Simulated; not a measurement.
A Fermi-surface calculation for NbTe2 in space group P-3m1.

```xyz
3
Lattice="3.7205 0.0000 0.0000 -1.8602 3.2220 0.0000 0.0000 0.0000 7.1483" Properties=species:S:1:pos:R:3 pbc="T T T"
Nb    0.0000    0.0000    0.0000
Te    1.8602    1.0740    5.3300
Te    0.0000    2.1480    1.8183
```

Computed with an electronic-structure code, DFT PBE, scalar-relativistic, plane waves, PAW; levels and slopes on a dense k mesh at the converged density. Started with collinear moments, which vanished: the result is non-magnetic and both spins have the same bands. Mesh 30×30×12, interpolated with the band slopes. The geometry was not relaxed. The cell comes from a database of computed structures, not from a measurement.

Two bands cross the Fermi level. One further band (21) crosses it only in tiny pockets, up to 21 meV deep, and is left out of the picture of the sheets. The density of states at the Fermi level is 2.4 states/eV per primitive cell. The intraband plasma frequencies along the cartesian axes x, y and z of the cell as given are 3.9, 3.9 and 2.1 eV.

Band 22: only a sliver, too small to resolve on this mesh.
Band 23: a sheet that is open in all directions, neither an electron nor a hole pocket (the band is filled at M and L and empty at A, K and H); weight Nb (65 %) and Te (35 %).
Weights are shares of the states' density in the atoms' Voronoi cells.
The shape of the surface of band 22 changes its kind within 0.03 eV of this level, so small parts may appear, vanish, join or separate.

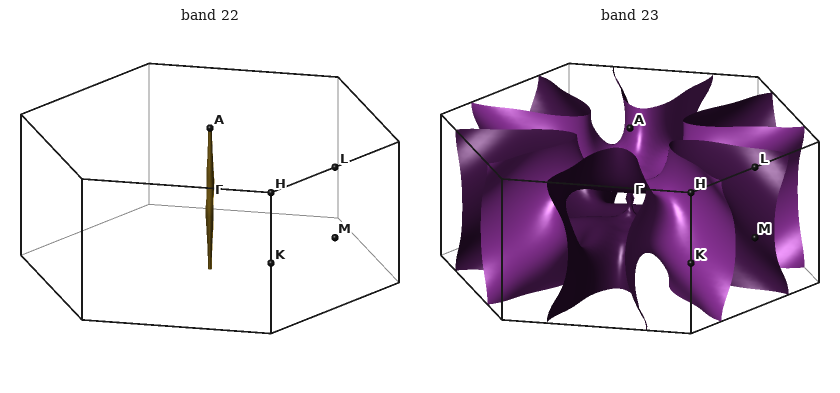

Each panel holds one band. The brighter face of a sheet looks towards empty states.

Spin-orbit coupling is left out; with Nb and Te it can split, shift or remove sheets. A band edge lies within 0.03 eV of the Fermi level, so pockets and density of states there aren't settled. Necks and pockets thinner than about two mesh steps aren't resolved, so separate pockets may in truth be joined.

The run (self-consistency and the dense mesh) took 7.3 min on 1 thread of Arm Neoverse N1, on a shared host, peak memory 2.1 GiB.
